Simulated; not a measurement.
# Migration path: V_F in ScOF

An F vacancy in ScOF (P2₁/c), in a supercell of 48 atoms with charge +1. A path for an F atom between two relaxed sites was found by the nudged elastic band method with three images, the highest of which climbs to the saddle (PBEsol). Points are images; the line only guides the eye.

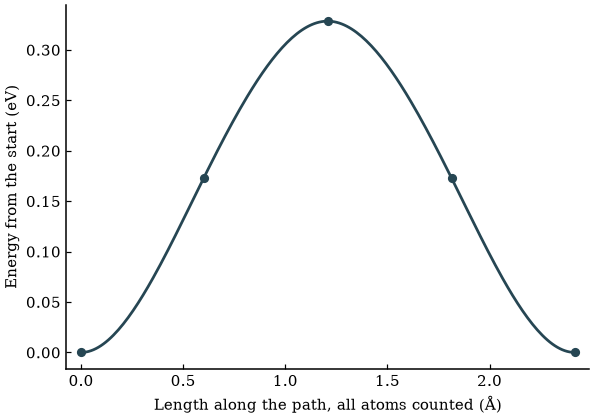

The barrier is 0.33 eV, the same both ways to within 0.01 eV. At the highest image the moving F atom is 1.96 Å from its nearest neighbour, a Sc atom, against 2.08 Å at the start. With an assumed attempt frequency of 10¹³ per second, that means about 1.7 × 10¹⁰ hops per second at 600 K. No image-charge correction is applied; it largely cancels along a path at fixed charge. Whether ScOF takes this structure at room conditions isn't tested here.

Unless a measurement is named, the values are calculated.

Measured cost: 64 s on 4 threads of Arm Neoverse V1, shared host (nudged elastic band, PBEsol, Sc16O16F15, 47 atoms, charge +1, k-mesh 1×1×1, cutoff 420 eV).
